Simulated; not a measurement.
## Single-point calculation of Ga$_{2}$O$_{3}$

- system: Ga$_{2}$O$_{3}$ (P1, 20 atoms in the cell)
- method: DFT PBE, scalar-relativistic, plane waves, PAW, no spin polarisation

The structure derives from an entry of the Crystallography Open Database. It belongs to a series of runs on one base structure; here: the crystal above the cut slid by 0.6 of the vector 1 a1 + 0 a2 (5.057 Å). Figures and captions count atoms from 1; the log counts them from 0 in places.

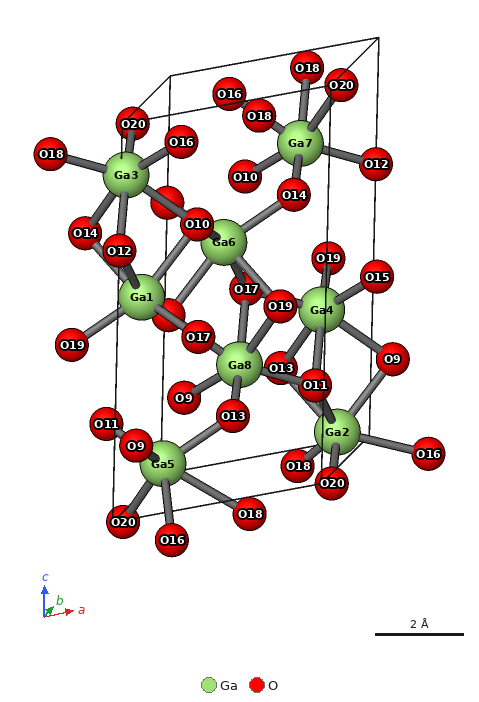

The input geometry (ball-and-stick view of the cell of the calculation, set on other vectors, seen slightly off an axis; bonded neighbours outside the cell are drawn too; atoms are numbered from 1 in the order of the input). An atom can appear more than once, as a periodic image.

**Input**
```yaml
crystal:
  lattice:
    - [-2.5287245561, -4.3798794095, 0.0]
    - [2.5287245561, -4.3798794095, 0.0]
    - [-1.5172347336, 0.2919919606, 9.0820704322]
  atoms:
    - { symbol: Ga, position: [-0.0947075014, 0.1779343768, 0.4544031304] }
    - { symbol: Ga, position: [0.1052924986, 0.6779343768, 0.9544031304] }
    - { symbol: Ga, position: [-0.0100124986, 0.0720656232, 0.1367968696] }
    - { symbol: Ga, position: [0.1899875014, 0.5720656232, 0.6367968696] }
    - { symbol: Ga, position: [-0.2100124986, 0.3220656232, 0.8867968696] }
    - { symbol: Ga, position: [0.5899875014, 0.8220656232, 0.3867968696] }
    - { symbol: Ga, position: [0.3052924986, 0.4279343768, 0.2044031304] }
    - { symbol: Ga, position: [0.5052924986, 0.9279343768, 0.7044031304] }
    - { symbol: O, position: [-0.1555333334, 0.9281733334, 0.7956] }
    - { symbol: O, position: [0.6444666666, 0.4281733334, 0.2956] }
    - { symbol: O, position: [0.14764, 0.3218266666, 0.7956] }
    - { symbol: O, position: [-0.05236, 0.8218266666, 0.2956] }
    - { symbol: O, position: [0.4508133334, 0.625, 0.7956] }
    - { symbol: O, position: [0.2508133334, 0.125, 0.2956] }
    - { symbol: O, position: [-0.1491866666, 0.5718266666, 0.5456] }
    - { symbol: O, position: [0.6508133334, 0.0718266666, 0.0456] }
    - { symbol: O, position: [0.54764, 0.1781733334, 0.5456] }
    - { symbol: O, position: [0.34764, 0.6781733334, 0.0456] }
    - { symbol: O, position: [0.2444666666, 0.875, 0.5456] }
    - { symbol: O, position: [0.0444666666, 0.375, 0.0456] }
basis:
  ecutwfc: 420
kpoints:
  mp_grid: { grid: [6, 6, 3] }
hamiltonian:
  xc: pbe
scf:
  occupations: { method: gaussian, width: 0.05 }
output:
  forces: true
  stress: true
  eigenvalues: true
  write_density: true
  write_potential: true
  elf: true
  volumetric_format: npy
```

Hardware: 2 threads of Intel Xeon @ 2.90GHz (Ice Lake), 192 GiB of memory available, shared host.

Run as:
```bash
dft run input.yaml --threads 2 --pin off --max-ram 5120MiB --backend cpu --events-out ev --progress --plain --runs-dir out
```

**Output**
```
Engine: dft, x86_64-unknown-linux-gnu
Pseudopotentials: kind: paw
Pseudopotential: Ga, paw, valence charge 13, recommended cutoff 420 eV (normal), Ga.paw
Pseudopotential: O, paw, valence charge 6, recommended cutoff 420 eV (normal), O.paw
Functional definition: PBE
  parameter kappa = 0.804
  parameter beta = 0.06672455060314922
  exchange = pbe_x(kappa = kappa, mu = beta*pi^2/3)
  correlation = pbe_c(beta = beta)
Crystal: 20 atoms, lattice volume = 201.177 Å³
Basis set: ecut = 420 eV, 3963 PW (Γ), exchange–correlation on 72×72×128 points (8 copies of the dense FFT grid, shifted against one another)
Bands: 108, of which v1, the nominal top of the filled ones, is band 88 counted from 1 (87 counted from 0)
Symmetry: 1 space group operations
Space group: P1 (ITA 1), of the structure as read, at distance tolerance 5.9e-5 Å
k-points: 56 of 108 (time reversal used)
Non-local potential: Ga, projectors of the file, l = 0: 2, l = 1: 2, l = 2: 3, l = 3: 1
Non-local potential: O, projectors of the file, l = 0: 2, l = 1: 2, l = 2: 1
PAW form: soft (Blöchl's): semilocal exchange-correlation on the pseudo side does not see the compensation charge
PAW one-centre angular grid: Ga, 590 points (default); XC on 64 Gauss nodes
PAW one-centre angular grid: O, 110 points (default); XC on 64 Gauss nodes
Initial density: superposition of atomic densities (neutral atoms: chi_scale 0, normalization atom), corrected by the library's trained network
Initial wavefunctions: pseudopotential atomic-orbital guess
Functional: x = pbe(κ = 0.804, μ = 0.2195149727645171), c = pbe(β = 0.06672455060314922)
SCF iter   1: F=—  HF=-37072.990062 eV  |F-HF|=—  |Δ(HF+E_count)|=         —  Δρ=2.53e-3  dr2=1.28e-2  ethr=1.77e-3  ⟨swp⟩=6.0  Hψ=22679  notcnv=0  defer=192
preconditioner: auto → Resta (q_TF=auto, 2.668 Å⁻¹)  ε∞=4.9  [insulator: Δε(μ)=1.460 eV  Ē_g=17.615 eV  σ=0.050 eV  W_gap=1.00  n_scr=62 (ndim 8)  ℏωp=34.7 eV  f_vac=0.030  D(μ)=0.00/eV (n_scr^D=0)  ε∞_Penn≈4.9]
SCF iter   2: F=—  HF=-37072.988960 eV  |F-HF|=—  |Δ(HF+E_count)|=   1.10e-3  Δρ=1.42e-3  dr2=3.60e-3  ethr=7.28e-6  ⟨swp⟩=2.0  Hψ=10383  notcnv=0  defer=528
SCF iter   3: F=—  HF=-37072.989182 eV  |F-HF|=—  |Δ(HF+E_count)|=   2.22e-4  Δρ=6.78e-4  dr2=1.11e-3  ethr=2.04e-6  ⟨swp⟩=2.0  Hψ=10296  notcnv=0  defer=528
SCF iter   4: F=—  HF=-37072.988998 eV  |F-HF|=—  |Δ(HF+E_count)|=   1.84e-4  Δρ=1.81e-4  dr2=6.05e-5  ethr=6.29e-7  ⟨swp⟩=2.0  Hψ=10296  notcnv=0  defer=528
SCF iter   5: F=—  HF=-37072.988710 eV  |F-HF|=—  |Δ(HF+E_count)|=   2.88e-4  Δρ=1.50e-4  dr2=3.85e-5  ethr=3.44e-8  ⟨swp⟩=2.0  Hψ=10229  notcnv=0  defer=528
SCF iter   6: F=—  HF=-37072.988705 eV  |F-HF|=—  |Δ(HF+E_count)|=   5.70e-6  Δρ=3.65e-5  dr2=2.38e-6  ethr=2.19e-8  ⟨swp⟩=2.0  Hψ=10135  notcnv=0  defer=528
SCF iter   7: F=—  HF=-37072.988705 eV  |F-HF|=—  |Δ(HF+E_count)|=   4.22e-7  Δρ=1.76e-5  dr2=5.73e-7  ethr=1.36e-9  ⟨swp⟩=2.0  Hψ=9685  notcnv=0  defer=528
SCF iter   8: F=—  HF=-37072.988705 eV  |F-HF|=—  |Δ(HF+E_count)|=   2.27e-7  Δρ=7.25e-6  dr2=1.05e-7  ethr=3.25e-10  ⟨swp⟩=2.0  Hψ=9680  notcnv=0  defer=528
SCF iter   9: F=-37072.988705 eV  HF=-37072.988705 eV  |F-HF|=3.46e-9  |Δ(HF+E_count)|=   6.02e-8  Δρ=3.32e-6  dr2=2.03e-8  ethr=5.68e-11  ⟨swp⟩=14.1  Hψ=44708  notcnv=0
SCF 1 converged in 9 iterations: F = -37072.988705 eV  dr2 = 2.03e-8
  greatest PAW one-centre occupation: 0.998 electrons in one spin orbital (limit 2), on the Ga atom at site 2 (counted from 0), in its partial waves of l = 2
SCF converged after 9 iterations
Free energy (F): -37072.988705 eV
Harris-Foulkes:  -37072.988705 eV  (|F-HF|=3.46e-9)
Internal energy: -37072.988705 eV  (E = F + TS)
E sigma→0 (E₀):  -37072.988705 eV
Fermi energy:    9.857946 eV
--- Per-component energies (eV) ---
  E_band       = -97.977335
  E_kinetic    = 3043.788301
  E_local      = -17758.412776  (includes V_loc(G=0)·N_el)
  E_nonlocal   = 4043.572347
  E_hartree    = 8002.463771
  E_xc         = -1426.895446
  E_vxc        = -1583.259659  (∫ρ·V_xc dr)
  E_paw        = -17885.048887  (= ΣΔE_a)
  E_vpaw       = -3848.625947  (= ΣTr[D̂ρ^β])
  E_aug_tail   = 0.028556  (compensation charges beyond the density's cutoff)
  E_ewald      = -15092.484571
  E_smearing   = -0.000000  (= −TS)
  E_closure    = 0.000000  (closes the sum)
  Σ components = -37072.988705   (vs F -37072.988705, Δ=0.00e0)
--- Forces (eV/Å), atoms counted from 1 ---
  atom   1  Ga     0.05093782    -0.04850927    -0.05938820
  atom   2  Ga     5.79337329    11.85912147   -11.03567366
  atom   3  Ga     1.88340076    -2.16650436     4.52389359
  atom   4  Ga    -0.04681454     0.06386060    -0.24113639
  atom   5  Ga     0.55966898     0.08325529    -0.51560915
  atom   6  Ga    -0.03293263     0.07687508    -0.19589016
  atom   7  Ga    -1.09788725     0.21749219     0.43470963
  atom   8  Ga     0.04139040     0.11948785    -0.22468943
  atom   9  O     -0.77561523    -0.56725726    -1.01377243
  atom  10  O      0.12332804    -0.06724249     0.24546732
  atom  11  O      0.22255936    -0.36907977    -1.61524511
  atom  12  O     -0.18474705    -0.01446036     0.00885297
  atom  13  O     -0.41091768    -0.60776442    -1.46288642
  atom  14  O      0.05146411     0.07729098    -0.00212739
  atom  15  O      0.04060276    -0.04472848     0.02725007
  atom  16  O     -0.79296833    -2.13609261     0.74574669
  atom  17  O     -0.07030398     0.00235627     0.05043932
  atom  18  O     -5.87015862    -8.14408489     9.02294951
  atom  19  O      0.01332356     0.00201868     0.05324125
  atom  20  O      0.50230627     1.66399342     1.25382884
  max |Σ_I F_I| component: 3.92e-5 eV/Å
--- Stress (GPa, compression-positive) ---
        3.932497       2.706426      -2.517364
        2.706426       7.048992      -6.612357
       -2.517363      -6.612357      19.995119
  P = ⅓ Tr σ = 10.3255 GPa (103.255 kbar)
--- Band table (eV; the first three rows and the last of 56) ---
  k-point 0: bands = ["-11.2191", "-9.8484", "-9.2851", "-8.9247", "-8.5673", "-8.3561", "-8.1991", "-8.1790", "-8.1713", "-8.1056", "-8.0184", "-7.6267", "-5.1239", "-4.8645", "-4.7055", "-4.6536", "-4.6273", "-4.5469", "-4.5177", "-4.4811", "-4.4608", "-4.3551", "-4.2810", "-4.2359", "-4.2230", "-4.1152", "-4.1048", "-4.0613", "-4.0524", "-4.0243", "-3.9729", "-3.9657", "-3.9628", "-3.9412", "-3.9063", "-3.8879", "-3.8842", "-3.8694", "-3.8189", "-3.8081", "-3.7835", "-3.7815", "-3.7693", "-3.7264", "-3.7061", "-3.6647", "-3.5676", "-3.5583", "-3.4157", "-3.2297", "-3.1171", "-3.0765", "1.5375", "2.1646", "2.3367", "2.7305", "3.3138", "3.5337", "3.7382", "3.9365", "4.1580", "4.4440", "4.6595", "4.7232", "5.1364", "5.2525", "5.5349", "5.7239", "5.9187", "6.0799", "6.1871", "6.3024", "6.6348", "7.1984", "7.4846", "7.5347", "7.8385", "7.9407", "8.0622", "8.2684", "8.3120", "8.3414", "8.3605", "8.4004", "8.4421", "8.6176", "8.9754", "9.0896", "10.5924", "13.2579", "13.9406", "14.8052", "15.0389", "15.1800", "16.1521", "16.6572", "17.1304", "17.7314", "18.0026", "18.2213", "18.5629", "18.7004", "19.0118", "19.2426", "19.6242", "19.8675", "19.8999", "20.0875"]
  k-point 1: bands = ["-11.2140", "-9.8565", "-9.3995", "-8.7003", "-8.5608", "-8.3977", "-8.1995", "-8.1790", "-8.1709", "-8.1071", "-8.0832", "-7.6372", "-5.1240", "-4.8645", "-4.7054", "-4.6537", "-4.6280", "-4.5458", "-4.5170", "-4.4802", "-4.4609", "-4.3549", "-4.2854", "-4.2363", "-4.2271", "-4.1104", "-4.1053", "-4.0642", "-4.0564", "-4.0265", "-3.9723", "-3.9648", "-3.9614", "-3.9378", "-3.9038", "-3.8886", "-3.8858", "-3.8703", "-3.8196", "-3.8080", "-3.7878", "-3.7774", "-3.7701", "-3.7145", "-3.7052", "-3.6774", "-3.6003", "-3.5058", "-3.3617", "-3.3322", "-3.1104", "-3.0482", "1.8044", "2.1600", "2.2756", "2.6312", "3.0450", "3.4602", "3.6372", "3.9467", "4.1675", "4.5521", "4.6146", "4.9576", "5.1920", "5.3682", "5.4785", "5.5997", "5.7883", "6.0411", "6.3908", "6.4533", "6.8356", "7.3092", "7.3770", "7.6229", "7.7701", "7.8681", "8.0228", "8.1629", "8.2906", "8.3062", "8.3369", "8.3667", "8.4164", "8.4848", "8.7786", "9.0861", "11.1971", "12.6452", "14.4023", "14.7348", "14.9989", "15.1948", "16.1472", "16.7054", "17.1940", "17.4935", "17.8175", "18.3953", "18.5409", "18.8778", "19.0054", "19.3433", "19.5154", "19.7413", "19.9732", "20.1115"]
  k-point 2: bands = ["-11.1929", "-9.7715", "-9.2256", "-8.9127", "-8.6016", "-8.3767", "-8.2499", "-8.2155", "-8.1890", "-8.1287", "-8.0199", "-7.6396", "-5.1234", "-4.8573", "-4.6939", "-4.6497", "-4.6248", "-4.5522", "-4.5179", "-4.4864", "-4.4658", "-4.3517", "-4.2845", "-4.2392", "-4.2213", "-4.1166", "-4.0882", "-4.0494", "-4.0467", "-4.0171", "-3.9820", "-3.9683", "-3.9609", "-3.9441", "-3.9138", "-3.8954", "-3.8866", "-3.8687", "-3.8320", "-3.8262", "-3.8019", "-3.7900", "-3.7711", "-3.7450", "-3.7078", "-3.6865", "-3.6572", "-3.5590", "-3.3934", "-3.3064", "-3.1131", "-3.0599", "1.6443", "2.0199", "2.4256", "2.7384", "3.1287", "3.6306", "3.8428", "4.0208", "4.2989", "4.5267", "4.6731", "4.9383", "5.1043", "5.4754", "5.6694", "5.8362", "5.9860", "6.2383", "6.3606", "6.4735", "6.6962", "7.0449", "7.2850", "7.4297", "7.7573", "7.7836", "7.8892", "7.9604", "7.9934", "8.1529", "8.2444", "8.3337", "8.3901", "8.6004", "8.9329", "9.0591", "11.3716", "13.5641", "14.2597", "14.6488", "15.1272", "15.4367", "16.0059", "16.5899", "16.8255", "17.3634", "17.7814", "18.1564", "18.3590", "18.5800", "18.8660", "19.2597", "19.7545", "19.8565", "20.1011", "20.2601"]
  k-point 55: bands = ["-11.1300", "-9.3035", "-9.0820", "-8.9075", "-8.8125", "-8.5483", "-8.3455", "-8.3105", "-8.2422", "-8.1816", "-8.0709", "-7.6743", "-5.1061", "-4.8382", "-4.7131", "-4.6272", "-4.5546", "-4.5513", "-4.5130", "-4.4857", "-4.4539", "-4.3458", "-4.2910", "-4.2824", "-4.2199", "-4.1205", "-4.1005", "-4.0697", "-4.0342", "-4.0010", "-3.9967", "-3.9799", "-3.9619", "-3.9455", "-3.9260", "-3.9144", "-3.9025", "-3.8868", "-3.8731", "-3.8554", "-3.8175", "-3.8014", "-3.7894", "-3.7645", "-3.7334", "-3.7105", "-3.6894", "-3.5893", "-3.4856", "-3.3714", "-3.3397", "-3.0163", "1.7283", "2.3318", "2.6311", "3.0724", "3.2587", "3.3678", "3.6319", "4.0950", "4.4337", "4.7289", "5.0308", "5.1956", "5.2598", "5.4342", "5.7101", "6.1765", "6.2426", "6.2938", "6.5229", "6.6838", "6.8163", "6.9517", "7.1224", "7.3467", "7.4728", "7.5769", "7.6297", "7.6891", "7.7232", "7.9300", "8.1062", "8.2129", "8.4368", "8.4656", "8.9377", "9.0403", "13.1057", "13.9108", "14.6338", "14.8829", "15.0392", "15.1618", "15.6027", "15.8319", "16.3794", "17.1157", "17.4267", "17.8057", "18.2180", "18.3528", "18.9003", "19.0283", "19.4982", "19.6514", "19.9779", "20.2495"]
```

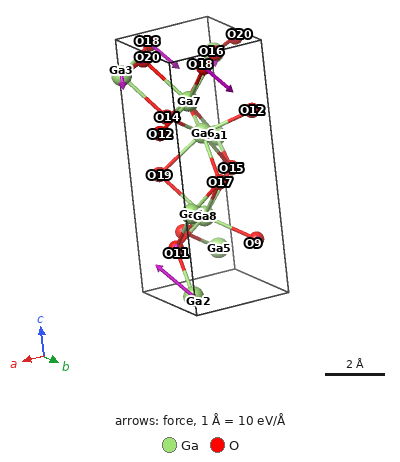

Forces on the atoms as pink arrows (ball-and-stick view of the cell of the calculation, set on other vectors, seen at an oblique angle; atoms are numbered from 1 in the order of the input); the smallest are left out. The largest act on Ga2 (17.20 eV/Å); O18 (13.50 eV/Å); Ga3 (5.36 eV/Å). The geometry is not a stationary point of this energy.

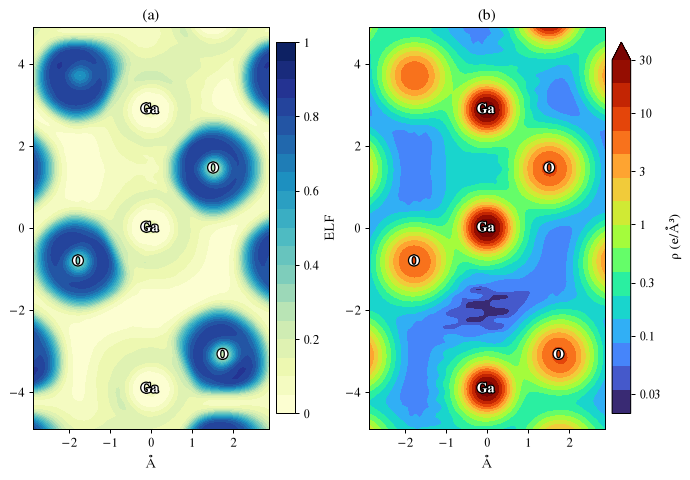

(a) electron localisation function; (b) valence charge density (pseudo) on the (010) plane of the conventional cell. Atoms in the plane: Ga and O. Away from the nuclei the density in this plane falls to 0.007 e/Å³ at its lowest. Core electrons are frozen (PAW), so the fields are smoothed inside the atomic spheres.

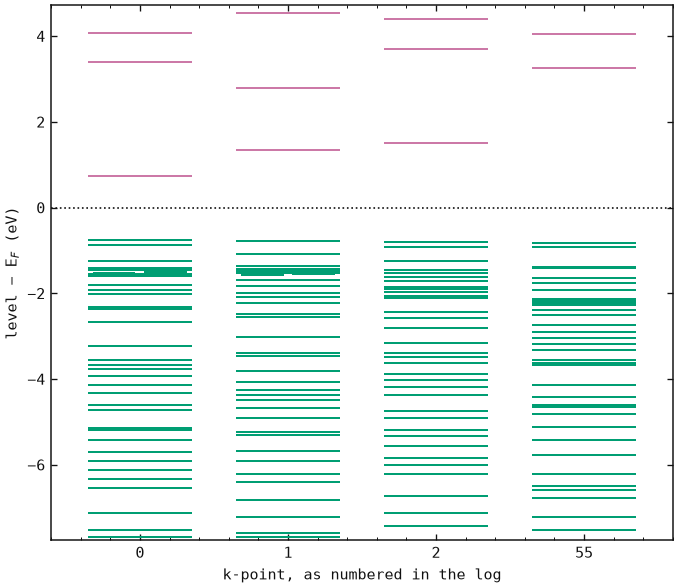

Kohn–Sham levels near the Fermi level (dotted) at the few k-points that the log prints; levels within 0.02 eV of each other stand side by side. Among these points the highest filled and lowest empty levels are 1.50 eV apart; the gap on the full mesh, 1.47 eV, has an edge at a point that isn't printed.

**Key numbers**

```json
{"quantity": "outcome", "value": "converged"}
{"quantity": "space group (tolerance 0.01 Å)", "value": "P1 (1)"}
{"quantity": "electrons treated", "value": "176"}
{"quantity": "free energy", "value": "−37072.9887 eV"}
{"quantity": "Fermi energy", "value": "9.858 eV"}
{"quantity": "gap on the k-point mesh", "value": "1.47 eV"}
{"quantity": "pressure", "value": "10.33 GPa"}
{"quantity": "largest force (length of the vector)", "value": "17.204 eV/Å"}
{"quantity": "wall time", "value": "66 s (CPU time 2.2 min)"}
{"quantity": "peak memory", "value": "1.1 GiB"}
```
